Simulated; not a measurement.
# Native defects in SrCl₂

Native defects in SrCl₂ (Fm3̄m): a Cl vacancy (V_Cl); a Sr interstitial (Sr_i), placed in a void with 8 neighbours; a Cl interstitial (Cl_i), placed in a void with 8 neighbours. All were run with PBEsol. Each line is the lowest formation energy of one defect, its slope the charge, its dots the transition levels.

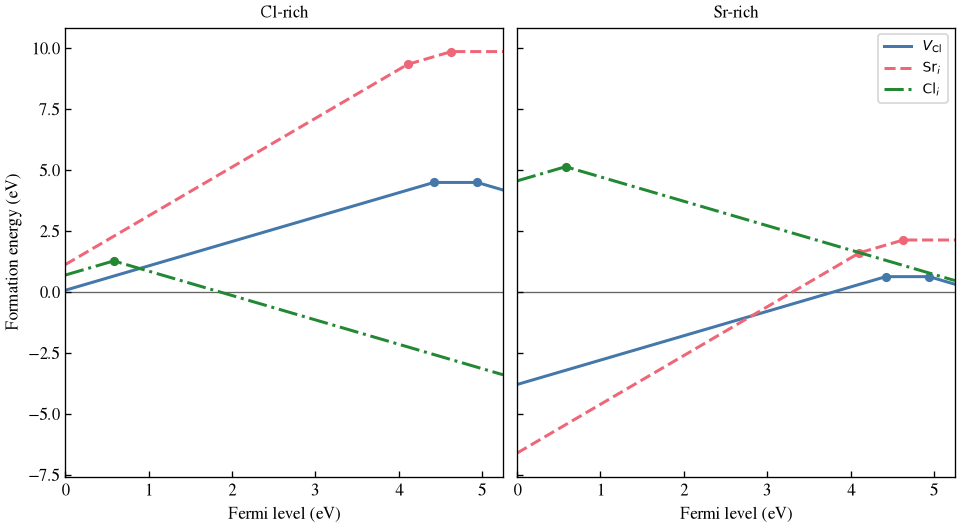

Under Cl-rich conditions the cheapest of these three at the valence edge is V_Cl (+1, 0.06 eV) and at the conduction edge Cl_i (−1, −3.40 eV). The cheapest positive and the cheapest negative defect cost the same with the Fermi level 0.90 eV above the valence edge; with these defects alone it would settle close to there. Under Sr-rich conditions the cheapest of these three at the valence edge is Sr_i (+2, −6.62 eV) and at the conduction edge V_Cl (−1, 0.31 eV). Antisites weren't run.

```
defect  charge states  transition levels above the valence edge (eV)
  V_Cl       +1 to −1                  +1/0 at 4.42 and 0/−1 at 4.94
  Sr_i        +2 to 0                 +2/+1 at 4.11 and +1/0 at 4.63
  Cl_i       +1 to −1                                  +1/−1 at 0.58
```

Charged states carry finite-size corrections of up to 1.27 eV. Where a line runs below zero the crystal would take up the defect until the Fermi level has moved. PBEsol gives a gap of 5.25 eV, probably less than the measured one, and it can misplace deep levels by an eV or more. Compounds other than the host aren't considered in these limits.

Values given without a source come from calculations.

Measured cost of this study's runs, whether or not they are used above, on shared hosts:

| run | level | formula | atoms | charge | k-mesh | cutoff | hardware | runs | wall time |
| --- | --- | --- | --- | --- | --- | --- | --- | --- | --- |
| relaxation of atoms | PBEsol | Sr18Cl35; SrCl2; Sr18Cl37 | 27 to 55 | -1 to +1 | 1×1×1 to 2×1×1 | 420 eV | 4 threads of Arm Neoverse V1 | 6 | 7.2 s to 9 min each |
| relaxation of atoms | PBEsol, spin-polarised | Sr18Cl35; Sr18Cl37 | 53 to 55 | 0 to +1 | 1×1×1 | 420 eV | 4 threads of Arm Neoverse V1 | 3 | 2.6 to 9 min each |
| SCF and bands | PBEsol | SrCl2 | 3 | 0 | 7×7×7 | 420 eV | 4 threads of Arm Neoverse V1 | 4 | 1.4 to 1.5 s each |
| SCF, from a saved state | PBEsol | Sr18Cl35; Sr18Cl37 | 53 to 55 | -1 to +1 | 2×2×2 | 420 eV | 4 threads of Arm Neoverse V1 | 4 | 1.9 to 2.2 min each |
| SCF, from a saved state | PBEsol, spin-polarised | Sr18Cl35; Sr18Cl37 | 53 to 55 | 0 | 2×2×2 | 420 eV | 4 threads of Arm Neoverse V1 | 5 | 4.8 to 7.4 min each |
| SCF and fields at the nuclei, from a saved state | PBEsol, spin-polarised | Sr18Cl35; Sr18Cl37 | 53 to 55 | 0 to +1 | 2×2×2 | 420 eV | 4 threads of Arm Neoverse V1 | 3 | 4.3 to 5.8 min each |
| SCF | PBEsol | SrCl2 | 27 | 0 | 4×2×2 | 420 eV | 4 threads of Arm Neoverse V1 | 2 | 16 to 17 s each |
| place-levels (post-processing) | PBEsol | Sr18Cl35; Sr18Cl37 | 53 to 55 | 0 | – | – | 4 threads of Arm Neoverse V1 | 2 | 0.36 to 0.49 s each |
| relaxation of atoms | PBEsol, spin-polarised | Sr19Cl36 | 55 | -1 to +1 | 1×1×1 | 420 eV | 4 threads of Arm Neoverse V2 | 3 | 2.2 to 3.9 min each |
| relaxation of atoms | PBEsol | Sr19Cl36; SrCl2 | 27 to 55 | 0 to +2 | 1×1×1 to 2×1×1 | 420 eV | 4 threads of Arm Neoverse V2 | 3 | 6.1 s to 1.9 min each |
| SCF and bands | PBEsol | SrCl2 | 3 | 0 | 7×7×7 | 420 eV | 4 threads of Arm Neoverse V2 | 2 | 1.1 to 1.3 s each |
| SCF and fields at the nuclei, from a saved state | PBEsol, spin-polarised | Sr19Cl36 | 55 | -1 to +1 | 2×2×2 | 420 eV | 4 threads of Arm Neoverse V2 | 3 | 3.8 to 5.5 min each |
| SCF, from a saved state | PBEsol | Sr19Cl36 | 55 | 0 to +2 | 2×2×2 | 420 eV | 4 threads of Arm Neoverse V2 | 5 | 1.9 to 3.4 min each |
| SCF | PBEsol | SrCl2 | 27 | 0 | 4×2×2 | 420 eV | 4 threads of Arm Neoverse V2 | 1 | 15 s |
| place-levels (post-processing) | PBEsol | Sr19Cl36 | 55 | 0 | – | – | 4 threads of Arm Neoverse V2 | 1 | 0.48 s |

Each time is that of one step. Some steps read the files of earlier runs, which need not all be listed here.
